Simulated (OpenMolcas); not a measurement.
## Multiconfigurational calculation, with input and output: Ti³⁺

Ti³⁺, among 6 point charges of −2 e at 2.02 Å, octahedron (Oh), whose field is part of the energies. Computed at this level: state-averaged SS-CASPT2, IPEA shift 0.25, imaginary shift 0.1 hartree, closed shells 3s 3p correlated, active space 1 electron in the shell 3d, basis ANO-RCC-VDZP, DKH2 scalar Hamiltonian, spin-orbit coupling by RASSI with atomic mean-field integrals (OpenMolcas).

## The input
```
&GATEWAY
Coord
1

Ti 0.0 0.0 0.0
Basis=ANO-RCC-VDZP
Group=XYZ
NoMove
AngMom=0.0 0.0 0.0
AMFI
XField
3 Angstrom 0
2.020000 0.000000 0.000000 -2.000000
0.000000 2.020000 0.000000 -2.000000
0.000000 0.000000 2.020000 -2.000000
&SEWARD
&RASSCF
FileOrb=start.orb
Symmetry=1
Spin=2
nActEl=1 0 0
Inactive=3 6
Ras2=5 0
CIRoot=5 5 1
SDav=5
CIMx=300
Iter=120 100
PrWF=0.3
OrbListing=Nothing
MaxOrb=0
>>> COPY $Project.JobIph JOB001
&RASSI
NrOfJobIphs=1 5
1 2 3 4 5
IphNames
JOB001
EJob
SpinOrbit
DIPRint=1.0
SOCoupling=1000.0
Subsets=2
Property=9
'ANGMOM' 1 'ANGMOM' 2 'ANGMOM' 3 'MLTPL  1' 1 'MLTPL  1' 2 'MLTPL  1' 3
'AMFI' 1 'AMFI' 2 'AMFI' 3
SOProperty=3
'ANGMOM' 1 'ANGMOM' 2 'ANGMOM' 3
>>> COPY JOB001 $Project.JobIph
&CASPT2
Multistate=5 1 2 3 4 5
NoMult
Frozen=2 3
IPEA=0.25
Imaginary=0.1
MaxIter=60
WThr=0.0 0.3 0.05
PrWF=0.5
NoMix
```

The file start.orb holds starting orbitals from an earlier step. A driver script formed the levels outside the program, from RASSI's spin-orbit matrix and the CASPT2 energies (for multi-state variants, the effective Hamiltonian), averaged over the components of each term or state. The log and the time are those of the CASPT2 step.

## Log (extracts)
```
--- CASPT2 ---
Orbital specifications:
      -----------------------

      Symmetry species                           1   2
                                                ag  au
      Frozen orbitals                            2   3
      Inactive orbitals                          1   3
      Active orbitals                            5   0
      Secondary orbitals                         7  13
      Deleted orbitals                           0   0
      Number of basis functions                 15  19
Type of calculation                        SS-CASPT2
      Fock operator                              state-specific
      IPEA shift                                 0.25
      Real shift                                 0.00
      Imaginary shift                            0.10
      The input orbitals will be transformed to quasi-canonical
Reference energy:        -860.5273946127
      E2 (Non-variational):      -0.2097413258
      Shift correction:          -0.0000871321
      E2 (Variational):          -0.2098284579
      Total energy:            -860.7372230706
      Residual norm:              0.0000000371
      Reference weight:           0.96046
      Contributions to the CASPT2 correlation energy
      Active & Virtual Only:          0.0000000000
      One Inactive Excited:          -0.0401652539
      Two Inactive Excited:          -0.1695760719
Reference energy:        -860.5273946126
      E2 (Non-variational):      -0.2097603490
      Shift correction:          -0.0000871740
      E2 (Variational):          -0.2098475230
      Total energy:            -860.7372421357
      Residual norm:              0.0000000376
      Reference weight:           0.96045
      Contributions to the CASPT2 correlation energy
      Active & Virtual Only:          0.0000000000
      One Inactive Excited:          -0.0401843201
      Two Inactive Excited:          -0.1695760289
::    CASPT2 Root  1     Total energy:   -860.73722307
::    CASPT2 Root  2     Total energy:   -860.73724214
::    CASPT2 Root  3     Total energy:   -860.73722372
::    CASPT2 Root  4     Total energy:   -860.70256124
::    CASPT2 Root  5     Total energy:   -860.70264201
```

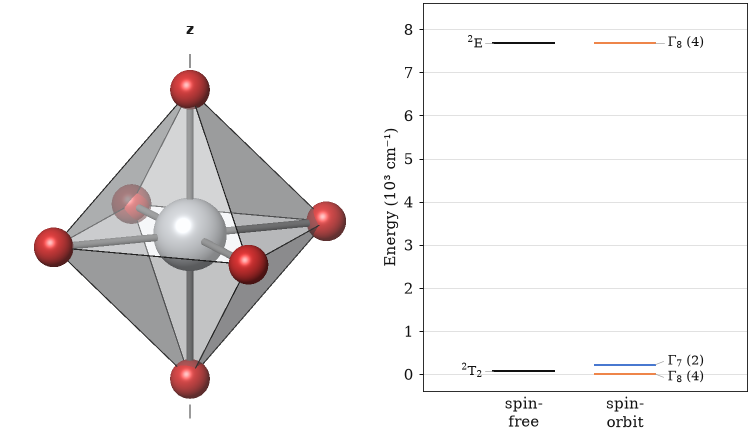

Figure 1. Ti³⁺ (3d) among 6 point charges of −2 e at 2.02 Å, arranged as: octahedron (Oh), with its levels. Labels give the representation in O, Td, D4 or D3 as the site allows (double group for half-integer spin) where it could be assigned and, in brackets, the degeneracy; spin-free states, where drawn, share the zero of the spin-orbit levels. The ground level is Γ₈, 4-fold degenerate, 100 % from states of spin multiplicity 2. The next level lies at 219 cm⁻¹ (Γ₇). The lowest spin-free state is ²T₂, from the free-ion D term; of the same spin there follows at 7,600 cm⁻¹ (²E) above it. A ligand-field fit to the spin-free states gives |10Dq| = 7,600 cm⁻¹.

## Summary

```tsv
quantity	value
outcome	converged
energy of the lowest spin-free term	−860.73723 hartree
energy of the lowest spin-orbit level	−860.73758 hartree
CASPT2 correlation energy	−0.2098 hartree
largest spread among components of a term	17.7 cm⁻¹
lowest reference weight	0.960
hardware	1 CPU thread, shared host
wall time	1 s
```

## Remarks

Caveats: point charges lack covalency, field too small at true ligand charges.
